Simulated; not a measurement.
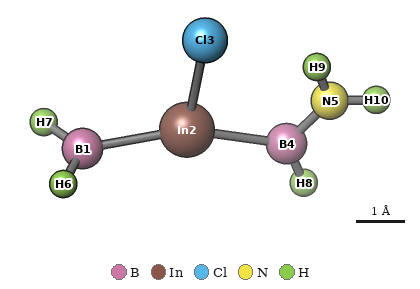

Figure 1. The input geometry (ball-and-stick view, seen at a tilt; atoms are numbered from 1 in the order of the input). Sticks mark near contacts. Bond lengths as drawn: B–H 1.20 Å, B–In 2.24 to 2.26 Å, B–N 1.38 Å, Cl–In 2.42 Å and H–N 1.01 Å.

# Run report: InB2NH5Cl, molecular dynamics

System: InB2NH5Cl.
Method: RKS r2SCAN/def2-SVP.

The geometry comes from this level: PBE0-D4/def2-TZVP. Figures and captions count atoms from 1; the log counts them from 0 in places.

## Input
```yaml
crystal:
  periodic: [false, false, false]
  atoms:
    - {symbol: B, position_ang: [-0.609300, 1.978592, 2.088042]}
    - {symbol: In, position_ang: [-0.186267, 0.464934, 0.493975]}
    - {symbol: Cl, position_ang: [2.235444, 0.481179, 0.373057]}
    - {symbol: B, position_ang: [-0.650675, -1.082033, -1.085059]}
    - {symbol: N, position_ang: [0.481827, -1.593278, -1.681793]}
    - {symbol: H, position_ang: [-0.668773, 1.666582, 3.240974]}
    - {symbol: H, position_ang: [-0.746806, 3.136719, 1.823615]}
    - {symbol: H, position_ang: [-1.730657, -1.468960, -1.423997]}
    - {symbol: H, position_ang: [1.411827, -1.290407, -1.421237]}
    - {symbol: H, position_ang: [0.463392, -2.293328, -2.407576]}
basis:
  gaussian: {orbitals: def2-SVP}
hamiltonian: {xc: {name: r2SCAN}}
md: {timestep: 1 fs, n_steps: 30, ensemble: nvt_nose_hoover, temperature: 1500, initial_velocities: maxwell_boltzmann, seed: 813}
```

Command:
```bash
dft run in.yaml --threads 4 --pin off --events-out ev --progress --plain --max-ram 10444MiB
```

## Output
```
Functional definition: r2SCAN
  name "r2SCAN"
  cite "Furness, Kaplan, Ning, Perdew & Sun, J. Phys. Chem. Lett. 11, 8208 (2020) doi:10.1021/acs.jpclett.0c02405"
  cite "Furness, Kaplan, Ning, Perdew & Sun, J. Phys. Chem. Lett. 11, 9248 (2020) doi:10.1021/acs.jpclett.0c03077"
  parent r2scan
  parameter k0 = 0.174
  parameter k1 = 0.065
  parameter a1 = 4.9479
  exchange = r2scan_x(k0 = k0, k1 = k1, a1 = a1)
  correlation = r2scan_c
1281 factors; their error is unknown
mean field evaluation 1: about -20607.5904 eV, gradient 5.5e1 eV
mean field evaluation 2: about -20580.0191 eV, gradient 1.1e2 eV
mean field evaluation 4: about -20614.7049 eV, gradient 6.1e0 eV
mean field evaluation 8: about -20614.8260 eV, gradient 1.4e-1 eV
mean field evaluation 16: about -20614.7811 eV, gradient 2.2e-4 eV
mean field -20614.78107216 eV, -757.5792312015 hartree, gradient 1.4e-5 eV, S^2 0.000000; 0 other end points of the search recorded, 0 dependent functions left out
the calculation of the forces begins
reference -20614.78108627 eV, -757.5792317199 hartree; 30, 30 occupied and 81, 81 virtual orbitals, 1281 factors
md step     0: t =     0.00 fs  T =  1500.0 K  F+E_penalty+E_count = -20614.78107216 eV  E_kin = 1.551120 eV  conserved = -20613.22995217 eV  (30 SCF iters)
these checks for a lower state are left out or cut short: starts, cluster_reference, orbital_swaps, neighbouring_geometries, increment
1281 factors; their error is unknown
mean field -20614.72737050 eV, -757.5772577018 hartree, gradient 2.3e-5 eV, S^2 0.000000; 0 other end points of the search recorded, 0 dependent functions left out
the calculation of the forces begins
reference -20614.72738463 eV, -757.5772582210 hartree; 30, 30 occupied and 81, 81 virtual orbitals, 1281 factors
md step     1: t =     1.00 fs  T =  1451.7 K  F+E_penalty+E_count = -20614.72737050 eV  E_kin = 1.501129 eV  conserved = -20613.22624287 eV  (30 SCF iters)
[... from here on the SCF iterations and repeated set-up lines of each step are left out, up to the last step ...]
md step     2: t =     2.00 fs  T =  1317.8 K  F+E_penalty+E_count = -20614.58001516 eV  E_kin = 1.362682 eV  conserved = -20613.21734656 eV  (31 SCF iters)
md step     3: t =     3.00 fs  T =  1211.4 K  F+E_penalty+E_count = -20614.46716132 eV  E_kin = 1.252702 eV  conserved = -20613.21451432 eV  (31 SCF iters)
md step     4: t =     4.00 fs  T =  1175.8 K  F+E_penalty+E_count = -20614.43456703 eV  E_kin = 1.215884 eV  conserved = -20613.21882480 eV  (31 SCF iters)
md step     5: t =     5.00 fs  T =  1158.6 K  F+E_penalty+E_count = -20614.42162339 eV  E_kin = 1.198091 eV  conserved = -20613.22380991 eV  (30 SCF iters)
md step     6: t =     6.00 fs  T =  1090.2 K  F+E_penalty+E_count = -20614.35160895 eV  E_kin = 1.127379 eV  conserved = -20613.22469247 eV  (31 SCF iters)
md step     7: t =     7.00 fs  T =   960.2 K  F+E_penalty+E_count = -20614.21193789 eV  E_kin = 0.992964 eV  conserved = -20613.21966285 eV  (31 SCF iters)
md step     8: t =     8.00 fs  T =   833.2 K  F+E_penalty+E_count = -20614.07580411 eV  E_kin = 0.861595 eV  conserved = -20613.21516260 eV  (31 SCF iters)
md step     9: t =     9.00 fs  T =   768.0 K  F+E_penalty+E_count = -20614.00918693 eV  E_kin = 0.794146 eV  conserved = -20613.21630465 eV  (31 SCF iters)
md step    10: t =    10.00 fs  T =   758.5 K  F+E_penalty+E_count = -20614.00061044 eV  E_kin = 0.784358 eV  conserved = -20613.21788919 eV  (30 SCF iters)
md step    11: t =    11.00 fs  T =   778.6 K  F+E_penalty+E_count = -20614.02214494 eV  E_kin = 0.805101 eV  conserved = -20613.21913494 eV  (31 SCF iters)
md step    12: t =    12.00 fs  T =   804.8 K  F+E_penalty+E_count = -20614.05086754 eV  E_kin = 0.832182 eV  conserved = -20613.22132342 eV  (32 SCF iters)
md step    13: t =    13.00 fs  T =   809.4 K  F+E_penalty+E_count = -20614.05619035 eV  E_kin = 0.836978 eV  conserved = -20613.22248607 eV  (31 SCF iters)
md step    14: t =    14.00 fs  T =   782.4 K  F+E_penalty+E_count = -20614.02556443 eV  E_kin = 0.809083 eV  conserved = -20613.22045902 eV  (31 SCF iters)
md step    15: t =    15.00 fs  T =   752.9 K  F+E_penalty+E_count = -20613.99121461 eV  E_kin = 0.778591 eV  conserved = -20613.21735734 eV  (31 SCF iters)
md step    16: t =    16.00 fs  T =   761.8 K  F+E_penalty+E_count = -20613.99896829 eV  E_kin = 0.787720 eV  conserved = -20613.21680666 eV  (31 SCF iters)
md step    17: t =    17.00 fs  T =   818.8 K  F+E_penalty+E_count = -20614.05872766 eV  E_kin = 0.846737 eV  conserved = -20613.21849137 eV  (31 SCF iters)
md step    18: t =    18.00 fs  T =   893.0 K  F+E_penalty+E_count = -20614.13883422 eV  E_kin = 0.923401 eV  conserved = -20613.22303656 eV  (31 SCF iters)
md step    19: t =    19.00 fs  T =   920.0 K  F+E_penalty+E_count = -20614.16860275 eV  E_kin = 0.951313 eV  conserved = -20613.22613853 eV  (31 SCF iters)
md step    20: t =    20.00 fs  T =   861.6 K  F+E_penalty+E_count = -20614.10397487 eV  E_kin = 0.890978 eV  conserved = -20613.22314461 eV  (30 SCF iters)
md step    21: t =    21.00 fs  T =   760.3 K  F+E_penalty+E_count = -20613.99166736 eV  E_kin = 0.786226 eV  conserved = -20613.21684502 eV  (31 SCF iters)
md step    22: t =    22.00 fs  T =   704.8 K  F+E_penalty+E_count = -20613.92916085 eV  E_kin = 0.728797 eV  conserved = -20613.21297815 eV  (31 SCF iters)
md step    23: t =    23.00 fs  T =   748.9 K  F+E_penalty+E_count = -20613.97575041 eV  E_kin = 0.774417 eV  conserved = -20613.21523188 eV  (30 SCF iters)
md step    24: t =    24.00 fs  T =   859.8 K  F+E_penalty+E_count = -20614.09582372 eV  E_kin = 0.889052 eV  conserved = -20613.22217822 eV  (30 SCF iters)
md step    25: t =    25.00 fs  T =   939.6 K  F+E_penalty+E_count = -20614.18211244 eV  E_kin = 0.971633 eV  conserved = -20613.22765490 eV  (30 SCF iters)
md step    26: t =    26.00 fs  T =   915.1 K  F+E_penalty+E_count = -20614.15221278 eV  E_kin = 0.946241 eV  conserved = -20613.22504746 eV  (30 SCF iters)
md step    27: t =    27.00 fs  T =   818.4 K  F+E_penalty+E_count = -20614.04274730 eV  E_kin = 0.846331 eV  conserved = -20613.21734352 eV  (31 SCF iters)
md step    28: t =    28.00 fs  T =   747.0 K  F+E_penalty+E_count = -20613.96464742 eV  E_kin = 0.772492 eV  conserved = -20613.21483219 eV  (31 SCF iters)
md step    29: t =    29.00 fs  T =   741.5 K  F+E_penalty+E_count = -20613.96114044 eV  E_kin = 0.766748 eV  conserved = -20613.21881350 eV  (32 SCF iters)
these checks for a lower state are left out or cut short: starts, cluster_reference, orbital_swaps, neighbouring_geometries, increment
1281 factors; their error is unknown
mean field -20613.98071930 eV, -757.5498187761 hartree, gradient 9.0e-6 eV, S^2 0.000000; 0 other end points of the search recorded, 0 dependent functions left out
the calculation of the forces begins
reference -20613.98073365 eV, -757.5498193038 hartree; 30, 30 occupied and 81, 81 virtual orbitals, 1281 factors
1281 factors; their error is unknown
mean field evaluation 256: about -20613.9871 eV, gradient 3.2e0 eV
mean field -20613.98071930 eV, -757.5498187761 hartree, gradient 1.0e-5 eV, S^2 0.000000; 1 other end points of the search recorded, 0 dependent functions left out
the calculation of the forces begins
reference -20613.98073365 eV, -757.5498193038 hartree; 30, 30 occupied and 81, 81 virtual orbitals, 1281 factors
md step    30: t =    30.00 fs  T =   758.5 K  F+E_penalty+E_count = -20613.98071930 eV  E_kin = 0.784311 eV  conserved = -20613.22267083 eV  (31 SCF iters)
```

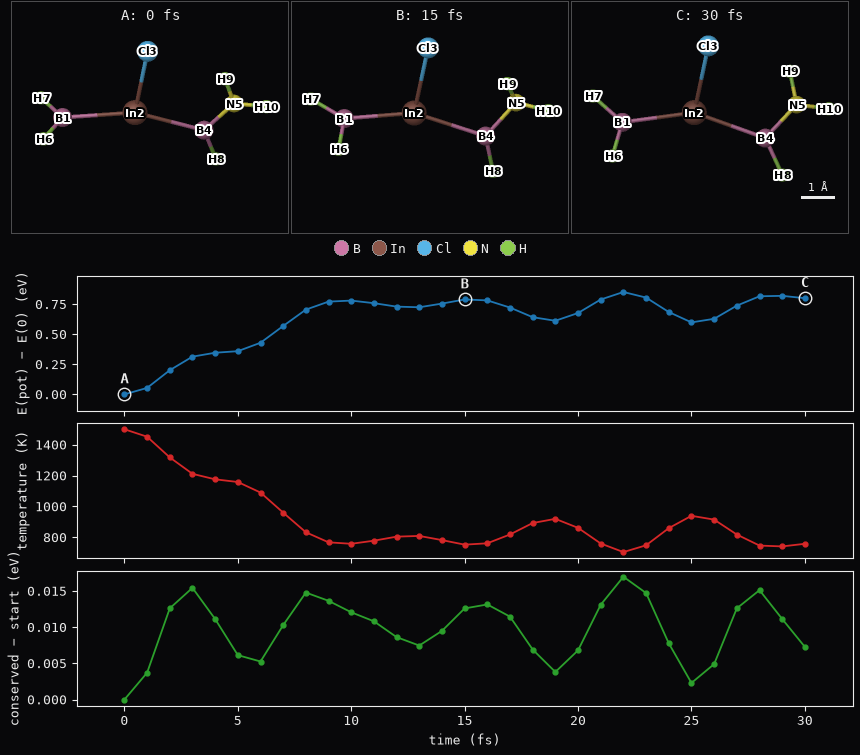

Figure 2. Frames of the molecular dynamics (ball-and-stick, seen at a tilt) above the curves, on which the letters mark them. The trajectory kept here has 31 frames over 30 fs. The temperature starts at 1500 K, ranges from 705 to 1500 K and averages 813 K over the second half. The potential energy ends 0.800 eV above its first value. The conserved quantity stays within 0.017 eV. After an unweighted best fit of the last frame on the first, the root-mean-square displacement is 0.53 Å, and H6 has moved furthest (0.87 Å).

```
Total energy: -20613.98073365 eV, -757.5498193038 hartree
Atom 0 at    -0.792171     1.936884     2.106412 Å, force     1.052055     1.414225    -0.542218 eV/Å
Atom 1 at    -0.226486     0.510428     0.476379 Å, force     1.475358    -0.857951    -0.231563 eV/Å
Atom 2 at     2.473904     0.435995     0.420092 Å, force    -1.681421     0.136820     0.008560 eV/Å
Atom 3 at    -0.596923    -1.383879    -0.826204 Å, force     0.219244    -0.583938    -1.155946 eV/Å
Atom 4 at     0.362252    -1.550107    -1.853954 Å, force     0.145162     1.423893    -0.979509 eV/Å
Atom 5 at    -1.372467     1.401993     2.955886 Å, force    -0.712122    -0.533238     1.044004 eV/Å
Atom 6 at    -0.444050     3.114530     2.301097 Å, force    -0.326586    -0.766129    -0.351176 eV/Å
Atom 7 at    -1.478751    -2.287815    -0.842493 Å, force     0.568969     0.898161     0.475750 eV/Å
Atom 8 at     1.022663    -0.795935    -2.183132 Å, force    -0.630926    -1.014744     1.046638 eV/Å
Atom 9 at     0.242769    -2.190734    -2.650098 Å, force    -0.109733    -0.117098     0.685461 eV/Å
Dipole moment:    -0.858413    -0.019920    -0.433439 e Å
```

## Trajectory as extended XYZ (Å, eV, eV/Å), 10 of the 31 frames kept, from step=0 to step=30
```
10
Properties=species:S:1:pos:R:3:forces:R:3 step=0 time_fs=0.0 energy=-20614.78107 temperature=1500.0
B    -0.6093    1.9786    2.0880    0.0462  -0.1647  -0.1727
In   -0.1863    0.4649    0.4940   -0.2081   0.0252   0.0380
Cl    2.2354    0.4812    0.3731    0.2245  -0.0096  -0.0228
B    -0.6507   -1.0820   -1.0851   -0.0089   0.1182   0.1231
N     0.4818   -1.5933   -1.6818   -0.0854   0.0407   0.0473
H    -0.6688    1.6666    3.2410   -0.0129  -0.0817   0.2920
H    -0.7468    3.1367    1.8236   -0.0332   0.2941  -0.0698
H    -1.7307   -1.4690   -1.4240   -0.2801  -0.0921  -0.0794
H     1.4118   -1.2904   -1.4212    0.3538   0.1237   0.1081
H     0.4634   -2.2933   -2.4076    0.0040  -0.2538  -0.2637
10
Properties=species:S:1:pos:R:3:forces:R:3 step=3 time_fs=3.0 energy=-20614.46716 temperature=1211.4
B    -0.6161    1.9674    2.0769   -0.0586   2.0489  -1.9324
In   -0.1937    0.4712    0.4946    0.2913  -0.0835  -0.2440
Cl    2.2681    0.4774    0.3773   -0.1492  -0.0667  -0.0011
B    -0.6692   -1.1244   -1.0420    0.4730  -0.3706  -0.6931
N     0.4911   -1.5767   -1.7325    0.2060  -0.2367   1.1064
H    -0.7695    1.5272    3.1139   -0.2157  -0.5305   1.9762
H    -0.7391    3.2245    1.8885    0.1817  -1.3986   0.2500
H    -1.8331   -1.5077   -1.2905    0.9454   0.1179  -0.0785
H     1.4776   -1.3681   -1.3535   -1.8805  -0.1721  -0.8638
H     0.4395   -2.3629   -2.4076    0.2066   0.6918   0.4803
10
Properties=species:S:1:pos:R:3:forces:R:3 step=7 time_fs=7.0 energy=-20614.21194 temperature=960.2
B    -0.6272    1.9721    2.0465   -0.6918  -0.7254   1.4330
In   -0.2033    0.4795    0.4952    0.8837  -0.2940  -0.5546
Cl    2.3109    0.4720    0.3830   -0.6064  -0.0706   0.0638
B    -0.6863   -1.1847   -0.9933    1.8226  -0.0016  -1.0688
N     0.5001   -1.5567   -1.7892   -4.1359  -0.1274   1.4221
H    -0.9171    1.3109    3.1242    0.4317   1.1322  -1.0442
H    -0.7075    3.1794    2.0036    0.0716  -0.1792   0.1077
H    -1.8525   -1.5488   -1.1289    0.6519  -0.1609  -0.4186
H     1.3822   -1.4776   -1.3533    1.5369   0.6529   0.5079
H     0.4319   -2.3837   -2.3642    0.0358  -0.2260  -0.4484
10
Properties=species:S:1:pos:R:3:forces:R:3 step=10 time_fs=10.0 energy=-20614.00061 temperature=758.5
B    -0.6412    1.9717    2.0332   -0.7475  -2.4848   1.5956
In   -0.2098    0.4854    0.4951    1.1495  -0.4646  -0.7554
Cl    2.3414    0.4678    0.3874   -0.8540  -0.0820   0.0841
B    -0.6832   -1.2303   -0.9664    2.7978   0.6948  -0.9932
N     0.4832   -1.5432   -1.8208   -2.3027  -0.4734   2.3240
H    -0.9937    1.2402    3.0654    0.5408   1.2554  -1.0848
H    -0.6749    3.1170    2.1036    0.0029   1.5022   0.0892
H    -1.8011   -1.5936   -1.0457   -0.5081  -0.5719  -0.5635
H     1.3866   -1.5071   -1.3372    0.0054   0.6764  -0.2848
H     0.4327   -2.4023   -2.3592   -0.0841  -0.0521  -0.4111
10
Properties=species:S:1:pos:R:3:forces:R:3 step=13 time_fs=13.0 energy=-20614.05619 temperature=809.4
B    -0.6609    1.9550    2.0317   -0.1192   0.7228   0.1530
In   -0.2153    0.4910    0.4945    1.3541  -0.6670  -1.0176
Cl    2.3698    0.4634    0.3921   -1.0425  -0.0968   0.0760
B    -0.6591   -1.2707   -0.9475    1.4767   0.8343  -0.7638
N     0.4518   -1.5329   -1.8388    0.0522  -1.4991   2.2572
H    -1.0289    1.2679    2.9257   -0.1632  -0.1298   0.8625
H    -0.6411    3.1554    2.2090    0.0354  -0.2517  -0.2231
H    -1.7812   -1.6832   -1.0089   -0.0942  -0.3747  -0.4152
H     1.4002   -1.4785   -1.3420   -1.4022   0.5840  -1.1168
H     0.4268   -2.4198   -2.3859   -0.0971   0.8780   0.1878
10
Properties=species:S:1:pos:R:3:forces:R:3 step=17 time_fs=17.0 energy=-20614.05873 temperature=818.8
B    -0.6871    1.9443    2.0303    0.2465   2.0286   0.1687
In   -0.2212    0.4977    0.4924    1.5265  -0.9177  -1.1501
Cl    2.4038    0.4572    0.3985   -1.2485  -0.0646   0.0509
B    -0.6129   -1.3147   -0.9306   -1.5384   0.6448   0.1165
N     0.4071   -1.5321   -1.8430   -1.0662  -0.6849   0.6732
H    -1.1119    1.2677    2.8765   -0.4600  -0.5666   1.2609
H    -0.5937    3.1660    2.3142   -0.0565  -1.0801  -0.5692
H    -1.7480   -1.8421   -1.0107    0.9046   0.2603  -0.0525
H     1.3026   -1.3584   -1.4656    1.7971   0.8382   0.1267
H     0.4052   -2.3563   -2.4149   -0.1052  -0.4579  -0.6250
10
Properties=species:S:1:pos:R:3:forces:R:3 step=20 time_fs=20.0 energy=-20614.10398 temperature=861.6
B    -0.7049    1.9538    2.0300   -0.8427  -1.3259   1.8018
In   -0.2243    0.5019    0.4899    1.4720  -1.0268  -1.0358
Cl    2.4258    0.4523    0.4035   -1.3560  -0.0423  -0.0052
B    -0.5894   -1.3414   -0.9175   -2.1775   0.8612   1.0624
N     0.3701   -1.5372   -1.8399    2.9863  -0.1954  -0.1030
H    -1.2180    1.2109    2.9676    0.5931   0.9578  -0.9200
H    -0.5618    3.0800    2.3419    0.0660   0.7129  -0.1720
H    -1.6470   -1.9438   -1.0205    0.1559   0.1396   0.2059
H     1.3299   -1.1975   -1.5761   -0.8798  -0.1393  -0.7308
H     0.3790   -2.3262   -2.4808   -0.0174   0.0582  -0.1033
10
Properties=species:S:1:pos:R:3:forces:R:3 step=23 time_fs=23.0 energy=-20613.97575 temperature=748.9
B    -0.7289    1.9541    2.0431   -0.9652  -2.0758   1.7384
In   -0.2262    0.5054    0.4865    1.4387  -1.0617  -0.8859
Cl    2.4445    0.4473    0.4085   -1.4668   0.0119  -0.0328
B    -0.5823   -1.3611   -0.8963   -1.2580   1.1663   1.1963
N     0.3497   -1.5435   -1.8379    4.1058   0.3018  -1.4463
H    -1.2797    1.2269    2.9926    0.6903   1.0320  -1.1493
H    -0.5237    3.0483    2.3536    0.1675   1.3234  -0.0157
H    -1.5356   -2.0369   -1.0132   -0.9655  -0.3695   0.3863
H     1.3012   -1.0458   -1.7386   -1.7041  -0.9292  -0.4092
H     0.3503   -2.2919   -2.5547   -0.0427   0.6007   0.6181
10
Properties=species:S:1:pos:R:3:forces:R:3 step=27 time_fs=27.0 energy=-20614.04275 temperature=818.4
B    -0.7698    1.9365    2.0799    1.2600   2.0957  -0.5365
In   -0.2271    0.5087    0.4810    1.5015  -0.9624  -0.5892
Cl    2.4639    0.4407    0.4151   -1.6151   0.0931  -0.0006
B    -0.5880   -1.3749   -0.8556   -0.4504  -0.0105  -0.3145
N     0.3550   -1.5492   -1.8462   -0.3326   0.2812   0.2289
H    -1.2938    1.3576    2.9122   -0.9668  -0.8769   1.5117
H    -0.4620    3.1275    2.3522   -0.3577  -1.0373  -0.5765
H    -1.4925   -2.1957   -0.9483   -0.0444   0.3825   0.6013
H     1.1055   -0.9257   -2.0014    1.2920   0.9126   0.1112
H     0.3023   -2.2006   -2.5996   -0.2864  -0.8779  -0.4358
10
Properties=species:S:1:pos:R:3:forces:R:3 step=30 time_fs=30.0 energy=-20613.98072 temperature=758.5
B    -0.7922    1.9369    2.1064    1.0521   1.4142  -0.5422
In   -0.2265    0.5104    0.4764    1.4754  -0.8580  -0.2316
Cl    2.4739    0.4360    0.4201   -1.6814   0.1368   0.0086
B    -0.5969   -1.3839   -0.8262    0.2192  -0.5839  -1.1559
N     0.3623   -1.5501   -1.8540    0.1452   1.4239  -0.9795
H    -1.3725    1.4020    2.9559   -0.7121  -0.5332   1.0440
H    -0.4441    3.1145    2.3011   -0.3266  -0.7661  -0.3512
H    -1.4788   -2.2878   -0.8425    0.5690   0.8982   0.4758
H     1.0227   -0.7959   -2.1831   -0.6309  -1.0147   1.0466
H     0.2428   -2.1907   -2.6501   -0.1097  -0.1171   0.6855
```

## Results in brief

| quantity | value |
| --- | --- |
| outcome | finished |
| mean temperature over the second half | 813 K |
| trajectory | 30 steps, 30 fs |
| ensemble | nvt_nose_hoover |
| temperature in the input | 1500 K |
| time step | 1 fs |
| potential energy (last step) | −20613.9807 eV |
| SCF solution under orbital rotations (last step) | stable |
| largest force (length of the vector) (last step) | 1.844 eV/Å |
| dipole moment (last step) | 4.62 D |
| hardware | 4 threads of Arm Neoverse V2, 23 GiB of memory available, shared host |
| wall time | 62 s (CPU time 4 min) |
| peak memory | 0.19 GiB |

So short a trajectory is not equilibrated. The mean temperature stays far from the 1500 K of the thermostat over the second half: the run isn't equilibrated.
